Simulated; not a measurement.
# Charge state −2 of V_Ca-P_O in CaO (Fm-3m), part 2 of 2

Aim: the structure, spin and electronic states of V_Ca-P_O in CaO (Fm-3m) with charge −2. The model is a cell of 32 host atoms with 1 site emptied and P put on another atom's site.

Plane-wave PAW DFT, PBEsol; relaxation and single points of a defect supercell at fixed charge in a uniform background.

So far: The starting structure; Relaxation, PBEsol.

### Step 2. Relaxation, PBEsol (continued)

Level of this step: plane-wave PAW DFT, PBEsol; relaxation of all atoms of a defect supercell at fixed charge in a uniform background.

Step by step:

| step | energy less that of the first step (eV) | largest force component (eV/Å) |
| --- | --- | --- |
| 1 | 0.0000 | 3.8166 |
| 2 | -2.3398 | 0.9745 |
| 3 | -2.6810 | 0.5129 |
| 4 | -2.7206 | 0.0642 |
| 5 | -2.7217 | 0.0091 |

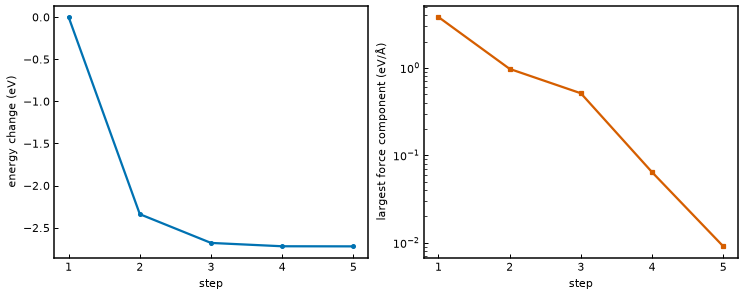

Energy and largest force along the relaxation.

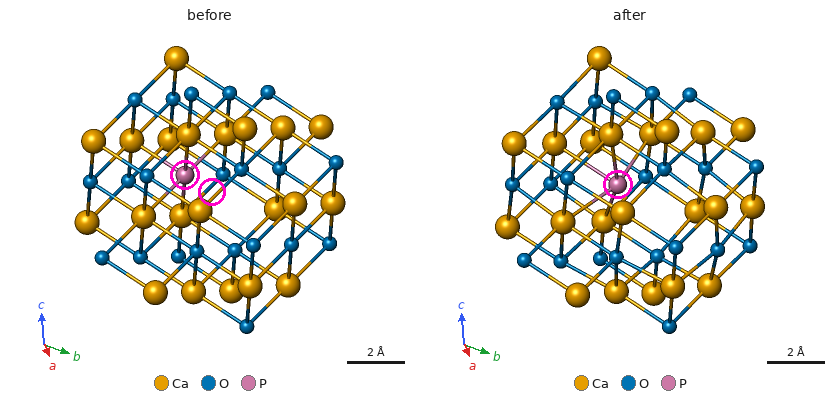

Before and after: the atoms that start within 5 Å of the centre. P17, which moves most, is ringed if it is among them. A ring with no atom in it marks the empty centre.

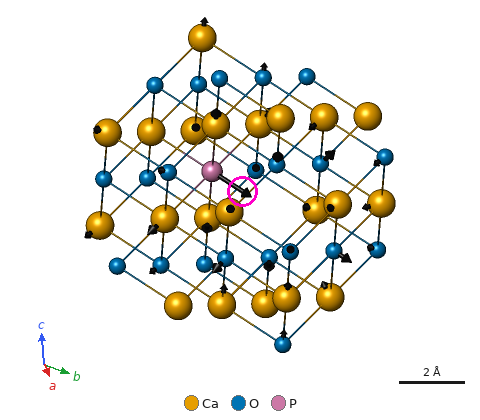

Displacements in the relaxation from the typed sites near the centre, exaggerated, the mean shift taken out; the longest in the cell stands for 0.46 Å. A ring marks the centre wherever it is empty.

The atoms that moved most (Å, from the sites as typed, ahead of the random displacement, the mean shift of all atoms taken out):

| atom | dx | dy | dz | length |
| --- | --- | --- | --- | --- |
| P17 | 0.000 | 0.000 | 0.459 | 0.459 |
| O21 | -0.181 | 0.000 | 0.008 | 0.181 |
| O18 | 0.000 | -0.181 | 0.008 | 0.181 |
| O26 | 0.000 | 0.181 | 0.008 | 0.181 |
| O23 | 0.181 | 0.000 | 0.008 | 0.181 |
| O27 | 0.000 | 0.000 | 0.175 | 0.175 |
| Ca6 | 0.000 | 0.170 | -0.007 | 0.170 |
| Ca3 | 0.170 | 0.000 | -0.007 | 0.170 |

Final coordinates:

```xyz
31
Lattice="-4.7671 4.7671 4.7671 4.7671 -4.7671 4.7671 4.7671 4.7671 -4.7671" Properties=species:S:1:pos:R:3 pbc="T T T"
Ca   -0.1712   -0.0104   -0.0141
Ca    4.8338    2.4414   -2.4305
Ca    4.9353   -0.0103   -0.0142
Ca    4.6975   -2.3258    2.3367
Ca    2.3820    4.7568   -2.4047
Ca    2.3821    2.5429   -0.0141
Ca    2.3821   -2.3099    4.7064
Ca   -0.0854    4.7568   -0.0608
Ca    0.0667    2.3051    2.3367
Ca    0.0826   -0.0103    4.7064
Ca    4.6975    2.3051    2.3367
Ca   -2.3851    4.7568    2.3922
Ca   -2.3850    2.2036    4.7529
Ca    2.3821    4.7568    2.3625
Ca    2.3821    2.2892    4.7065
O     2.3820    2.3804   -2.4044
P     2.3821   -0.0103    0.4516
O     2.3820   -2.5746    2.3844
O     7.1492   -0.0103   -0.0269
O    -0.0603    2.4320   -0.0458
O    -0.1822   -0.0104    2.3844
O     4.8244    2.4320   -0.0457
O     4.9462   -0.0103    2.3844
O    -2.3851    2.3661    2.3628
O     2.3818    4.7569   -0.0269
O     2.3820    2.5539    2.3843
O     2.3820   -0.0103    4.9351
O    -0.0604    7.0816   -0.0457
O     0.0056    4.7568    2.3629
O     0.0572    2.3144    4.7214
O    -0.0087   -0.0103    7.1299
```

The largest force component ends at 0.0091 eV/Å, within the tolerance of 0.02 eV/Å. The energy fell by 2.72 eV, counted from the randomly displaced start.

Neighbours of the ideal centre at the end:

```csv
atom,distance (Å)
P17,0.740
Ca6,2.814
O26,2.819
Ca3,2.822
Ca1,2.825
O23,2.827
O21,2.829
Ca13,2.833
O18,2.837
```

### Step 3. Single point on the relaxed structure

This run also reports how far each state near the gap is spread, and the spin density at the nuclei.

Input file qm2_M1.point/input.yaml:

```yaml
crystal:
  checkpoint: "../qm2_M1.relax.run"
  host: checkpoint
total_charge: -2
basis:
  ecutwfc: 420
  xc_grid: 2
hamiltonian:
  xc: pbesol
kpoints:
  mp_grid: { grid: [1, 1, 1], shift: [0.25, 0.25, 0.25] }
magnetization:
  spin_polarized: true
  initial_magnetization: 1
  spin_locking: { lock_magnetization: hard }
scf:
  occupations: { method: fermi_dirac, width: 0.01 }
  max_iter: 60
output:
  forces: true
  eigenvalues: true
  charged_corrections:
    epsilon: 3.86
    static_epsilon: 15.74
    defect_position: [0.125, 0.375, 0.25]
  eigenstates: { localisation: true }
  populations: true
  efg: {}
  band_densities: [{ bands: [v1, v1] }, { bands: [c1, c1] }]
  write_density: true
  write_potential: true
  volumetric_format: npy
  elf: true
checkpoint:
  read: "../qm2_M1.relax.run"
  write: "../qm2_M1.point.run"
  compress: false
  write_wavefunctions: false
  write_every: 100000
```

Run with:

```bash
$ dft run input.yaml --threads 2 --pin off --max-ram 3768MiB --backend cpu --events-out ev --progress --plain --runs-dir out
```

Numbers of over 12 decimals in the logs are rounded to 6 here.

Output:

```text
[...]
Warning: at least one further symmetry operation maps every atom of the structure, as the run holds it, onto an atom to within 2.20e-5 (fractional), and is not used: no operation is sought that the atoms, as the run holds them, miss by more than 2.00e-5, [...]
crystal.checkpoint: the structure is that of <dir>, a `relax` run, at its step 5: its result, under pbesol at a charge of -2 e; 31 atoms read, 0 with a starting moment; crystal.structure_sha256 for this input is
[...]
Crystal: 31 atoms, lattice volume = 433.344 Å³
Basis set: ecut = 420 eV, 8391 PW (Γ), exchange–correlation on 120×120×120 points (8 copies of the dense FFT grid, shifted against one another)
Bands: 155, of which v1, the nominal top of the filled ones, is band 124 counted from 1 (123 counted from 0)
Symmetry: 1 space group operations
[...]
k-points: 1
[...]
Stability of the state it starts from, as read at its close in the collinear treatment: not read negative (Ritz values of 1 − χ₀K, real part plus size of imaginary part, from 1.1 to 1.5, by its mixing steps under no symmetry); [...]
Starting moments: Σ|m| = 1 μB on 31 of 31 sites; this step starts from the density that it was given
[...]
iter 1 solved again at ethr=1.00e-12 eV; its pass at ethr=3.10e-3 eV (dr2=2.04e-9 eV) is discarded
[...]
SCF iter   2: F=-36088.664535 eV  HF=-36088.664535 eV  |F-HF|=1.00e-9  |Δ(HF+E_count)|=  5.89e-10  Δρ=3.04e-7 (↑2.98e-7 ↓3.04e-7)  dr2=1.12e-9  dr2_m=3.13e-11  M=1.000 μB ∫|m|=1.100 μB  ethr=1.00e-12  ⟨swp⟩=6.0  Hψ=1148  notcnv=0
SCF 1 converged in 2 iterations: F = -36088.664535 eV  dr2 = 1.12e-9
[...]
SCF converged after 2 iterations
Magnetization: 1.0000 μB (124.0000 up, 123.0000 down)
Absolute magnetization: 1.1058 μB (∫|ρ↑−ρ↓|, with the PAW one-centre terms)
[...]
Per-site moments (μB) at R_I (Å): [(0.000539714, 0.913251), (-0.000535242, 0.960771), (0.000538935, 0.913261), [... 28 left out ...]
Free energy (F): -36088.664535 eV
[...]
Internal energy: -36088.664535 eV  (E = F + TS)
E sigma→0 (E₀):  -36088.664535 eV
Fermi energy:    8.991114 (↑ 10.505258, ↓ 8.991114) eV
[...]
--- Forces (eV/Å), atoms counted from 1 ---
  atom   1  Ca     0.00894871     0.00028977    -0.00084277
  atom   2  Ca     0.00008015     0.00037154    -0.00097059
  atom   3  Ca    -0.00902752     0.00007080    -0.00033214
  [... 2 atoms left out ...]
  atom   6  Ca    -0.00034783    -0.00910155    -0.00103352
  [... 4 atoms left out ...]
  atom  11  Ca    -0.00060801    -0.00044439    -0.00116319
  [... 1 atom left out ...]
  atom  13  Ca    -0.00047711     0.00865825    -0.00049020
  [... 3 atoms left out ...]
  atom  17  P      0.00001686     0.00003360    -0.00105685
  atom  18  O      0.00030569    -0.00121421     0.00288936
  [... 2 atoms left out ...]
  atom  21  O     -0.00099217     0.00028518     0.00274297
  [... 1 atom left out ...]
  atom  23  O      0.00145086    -0.00032386     0.00253031
  [... 2 atoms left out ...]
  atom  26  O      0.00021822     0.00135968     0.00342985
  [... 5 atoms left out ...]
  max |Σ_I F_I| component: 2.91e-5 eV/Å
--- PAW observables at the nuclei: V_zz in 10²¹ V/m², potentials from the cell's mean, atoms counted from 1 ---
  atom   1  Ca V_zz =    -4.394564   η = 0.3602   by run symmetry: allowed
            electrostatic potential = -2217.237232 V   contact ρ = 41140.138345 e/Å³   contact ρ_s (e/Å³): all electrons -0.046573, valence -0.045175
  [... 2 lines on atoms farther from the defect left out ...]
  atom   3  Ca V_zz =    -4.394213   η = 0.3608   by run symmetry: allowed
[...]
atom   6  Ca V_zz =    -4.393781   η = 0.3607   by run symmetry: allowed
[...]
atom  11  Ca V_zz =    -1.014992   η = 0.5583   by run symmetry: allowed
[...]
atom  13  Ca V_zz =    -4.395087   η = 0.3606   by run symmetry: allowed
[...]
atom  17  P  V_zz =   +18.593873   η = 0.0000   by run symmetry: allowed
[...]
atom  18  O  V_zz =    -1.451078   η = 0.3440   by run symmetry: allowed
[...]
atom  21  O  V_zz =    -1.451166   η = 0.3433   by run symmetry: allowed
[...]
atom  23  O  V_zz =    -1.450866   η = 0.3434   by run symmetry: allowed
[...]
atom  26  O  V_zz =    -1.450760   η = 0.3442   by run symmetry: allowed
[...]
--- Charged-cell corrections in eV (Makov–Payne, q = -2.000 e, ε = 3.860 of the electrons, 15.740 with the ions) ---
[...]
E_corr1          = +2.847847  (monopole, q²α_M/2εL)
  F Makov-Payne    = n/a  (the rows are of the electrons' constant alone; dft place-levels tells what screens the charge)
[...]
--- Band table (eV) ---
[...]
--- Löwdin populations: 31 sites ---
  site symbol       q [e]    m [muB]
     0     Ca      8.3821    -0.0008
     1     Ca      8.3622    -0.0002
     2     Ca      8.3821    -0.0008
  [... 2 atoms left out ...]
     5     Ca      8.3821    -0.0008
  [... 4 atoms left out ...]
    10     Ca      8.3622    -0.0002
  [... 1 atom left out ...]
    12     Ca      8.3821    -0.0008
  [... 3 atoms left out ...]
    16      P      6.3198     0.7209
    17      O      7.3100     0.0480
  [... 2 atoms left out ...]
    20      O      7.3100     0.0480
  [... 1 atom left out ...]
    22      O      7.3100     0.0480
  [... 2 atoms left out ...]
    25      O      7.3100     0.0480
  [... 5 atoms left out ...]
  spilling = 0.021814 (of n_electrons = 247.000000)
--- Band densities, each state counted as filled ---
  window                                       electrons  max residual (eV)  cut levels
  bands: [v1, v1]                    1.000000 + 1.000000             8.7e-6           0
  bands: [c1, c1]                    1.000000 + 1.000000             3.7e-6           0
```

The job ended after 31 s (2 threads of Arm Neoverse N1, shared host; peak memory 0.95 GiB; 59 s of CPU time).

States next to the filling edge at the first k-point, on the run's own zero (eigenstates.tsv). The participation number counts the atoms that a state is spread over, of 31; bands count from 0.

| spin | band | energy (eV) | occupation | participation | largest share on | share |
| --- | --- | --- | --- | --- | --- | --- |
| down | 117 | 6.694 | 1.00 | 12.2 | O16 | 0.12 |
| down | 118 | 6.707 | 1.00 | 10.0 | O21 | 0.13 |
| down | 119 | 6.922 | 1.00 | 7.8 | O27 | 0.29 |
| down | 120 | 7.574 | 1.00 | 5.5 | O18 | 0.21 |
| down | 121 | 8.661 | 1.00 | 2.8 | P17 | 0.58 |
| down | 122 | 8.661 | 1.00 | 2.8 | P17 | 0.58 |
| down | 123 | 9.314 | 0.00 | 3.2 | P17 | 0.54 |
| down | 124 | 12.511 | 0.00 | 24.0 | Ca5 | 0.07 |
| down | 125 | 12.615 | 0.00 | 22.1 | Ca12 | 0.12 |
| down | 126 | 12.615 | 0.00 | 22.1 | Ca12 | 0.12 |
| down | 127 | 12.617 | 0.00 | 21.9 | P17 | 0.08 |
| up | 118 | 6.681 | 1.00 | 10.2 | O21 | 0.13 |
| up | 119 | 6.793 | 1.00 | 8.4 | O27 | 0.29 |
| up | 120 | 7.463 | 1.00 | 5.7 | O18 | 0.21 |
| up | 121 | 8.463 | 1.00 | 2.8 | P17 | 0.58 |
| up | 122 | 8.463 | 1.00 | 2.8 | P17 | 0.58 |
| up | 123 | 8.504 | 1.00 | 3.8 | P17 | 0.49 |
| up | 124 | 12.507 | 0.00 | 23.9 | Ca5 | 0.07 |
| up | 125 | 12.542 | 0.00 | 18.7 | Ca12 | 0.15 |
| up | 126 | 12.542 | 0.00 | 18.7 | Ca12 | 0.15 |
| up | 127 | 12.595 | 0.00 | 21.1 | P17 | 0.09 |
| up | 128 | 12.658 | 0.00 | 26.5 | Ca7 | 0.06 |

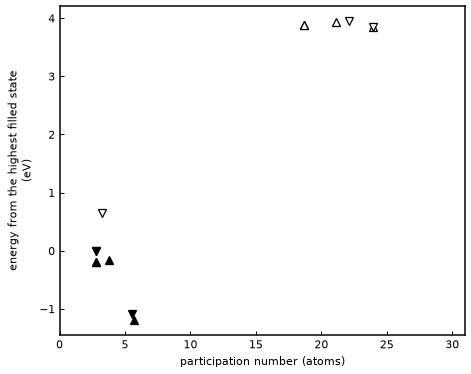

States next to the filling edge at the first k-point: energy against spread. Filled marks are occupied, open marks empty; triangles up and down are the spins.

Under PBEsol at one point at (¼, ¼, ¼), the highest filled state is spin down, spread over 3 of 31 atoms, and the lowest empty one, 0.65 eV above it, is spin down, spread over 3 of 31 atoms.

Valence electrons by atom (Löwdin), nearest atoms first, with the excess over far atoms of the same element, which can also hold differences between inequivalent host sites (the log counts sites from 0):

```csv
atom,distance from the centre (Å),electrons,excess
P17,0.74,6.320,-
Ca6,2.81,8.382,0.028
O26,2.82,7.310,-0.014
Ca3,2.82,8.382,0.028
Ca1,2.83,8.382,0.028
O23,2.83,7.310,-0.014
O21,2.83,7.310,-0.014
Ca13,2.83,8.382,0.028
```

The largest moments in the atoms' spheres: P17 0.38, O26 0.05, O23 0.05, O18 0.05, O21 0.05, Ca12 0.02 μB.

Isotropic hyperfine couplings from the contact spin densities (Fermi contact term with core polarisation, no dipolar part), the largest:

| atom | isotope | distance from the centre (Å) | contact spin density (e/Å³) | A (MHz) |
| --- | --- | --- | --- | --- |
| P17 | 31P | 0.74 | 0.847 | 227.3 |
| Ca12 | 43Ca | 3.57 | 0.434 | -19.4 |
| O26 | 17O | 2.82 | 0.0894 | -8.0 |
| O23 | 17O | 2.83 | 0.0894 | -8.0 |
| O18 | 17O | 2.84 | 0.0894 | -8.0 |
| O21 | 17O | 2.83 | 0.0894 | -8.0 |
| Ca1 | 43Ca | 2.83 | -0.0466 | 2.1 |
| Ca3 | 43Ca | 2.82 | -0.0466 | 2.1 |
| Ca6 | 43Ca | 2.81 | -0.0466 | 2.1 |
| Ca13 | 43Ca | 2.83 | -0.0466 | 2.1 |

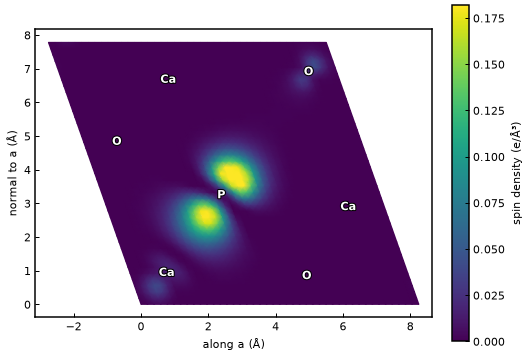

Spin density in the ab plane at fractional z = 0.250, through the centre, with atoms of Ca and P and O within 0.45 Å of it.

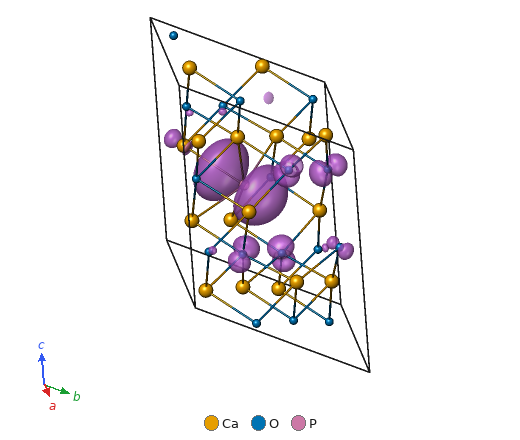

Surface of spin density = 0.017 e/Å³, which holds about 70 % of the integral of its size. Bonds to atoms that aren't drawn are left out.

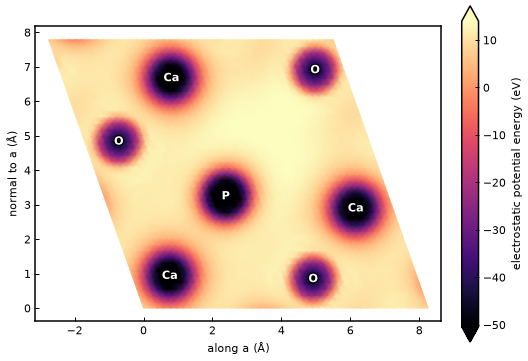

Electrostatic potential energy in the ab plane at fractional z = 0.250, through the centre, with atoms of Ca and P and O within 0.45 Å of it. With pseudopotentials it is smooth inside the atoms' cores, unlike the true potential.

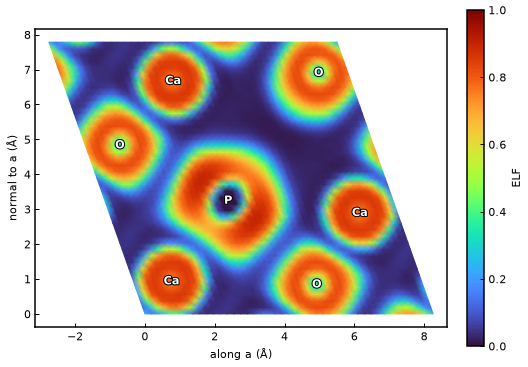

ELF in the ab plane at fractional z = 0.250, through the centre, with atoms of Ca and P and O within 0.45 Å of it. It is the smooth field of the valence electrons, not physical close to the nuclei.

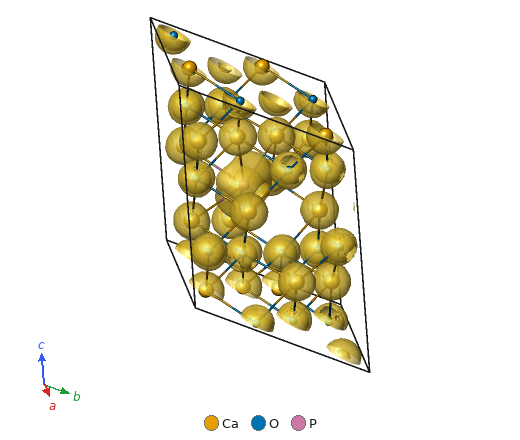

Surface of ELF = 0.82. Bonds to atoms that aren't drawn are left out.

From the caveats of place-levels on the PBEsol run of this state at one point at (¼, ¼, ¼), each cut to its opening words:

- charge −2 (1 μB): how wide its charge is, is not read beside other atoms or cores, and a band state would take no correction
- charge −2 (1 μB): its alignment with the host at atomic sites is doubtful: the mean over the far sites moves by -0.1646 eV from their farther parts to their nearer, more than [...]
- charge −2 (1 μB): the far atoms show a dipole or second moment of the defect's charge, for which the correction takes or leaves out 3.248 eV: further moments aren't read, and [...]
- charge −2 (1 μB): flagged: stability check not made

### Step 4. Results

- charge: −2
- total moment: 1.00 μB, locked in the input
- energy gained in the first finished relaxation of this state as set up: 2.72 eV, from the randomly displaced start
- largest displacement from the ideal sites: 0.46 Å
- atoms nearest to the centre: P 0.74, Ca 2.81, O 2.82, Ca 2.82, Ca 2.83, O 2.83, O 2.83, Ca 2.83, O 2.84 Å
- highest filled state at the first k-point: spin down, spread over 3 of 31 atoms
- lowest empty state at the first k-point: 0.65 eV above it, spin down, spread over 3 of 31 atoms
- largest moment in an atom's sphere: 0.38 μB on P17
- largest contact hyperfine coupling: 227 MHz (31P, P17)

At charge −2 the cell relaxes by 2.72 eV from its start (a figure that depends in part on that start) in its first finished relaxation; after the last one (PBEsol) atoms stand up to 0.46 Å from the ideal sites; at the first k-point the highest filled state is spread over 3 of 31 atoms and the lowest empty one lies 0.65 eV above it. place-levels (PBEsol) holds charge −2 at 1 μB, and puts (−1/−2) at 1.71 eV (no change of the lowest state) and (−2/−3) at 2.54 eV (no change of the lowest state) above the valence top, with a gap of 3.54 eV. The energy fell by 2.722 eV from the randomly displaced start; against the sites as typed, P17 ends farthest off, by 0.46 Å, once the mean shift is taken out. Keep in mind: one k-point off the zone centre stands for the whole zone; the images are only 8.3 Å apart; PBEsol makes the gap too small and tends to spread out bound carriers.

[Logs are printed without paths, hosts, clocks, repeated set-up lines and the standing remarks that a program may print on its own settings, such as how far it seeks lower states.]

[Hosts, paths, dates, database ids (printed as entryN), source tags and the programs' standing remarks are cut or masked in the printed files.]

[A defect's name tells the site on which it was built; relaxed atoms can leave that site.]

[For some hosts the program warned that the k-mesh of the response run may be too coarse for force constants and the static dielectric constant; such warnings are not shown here.]
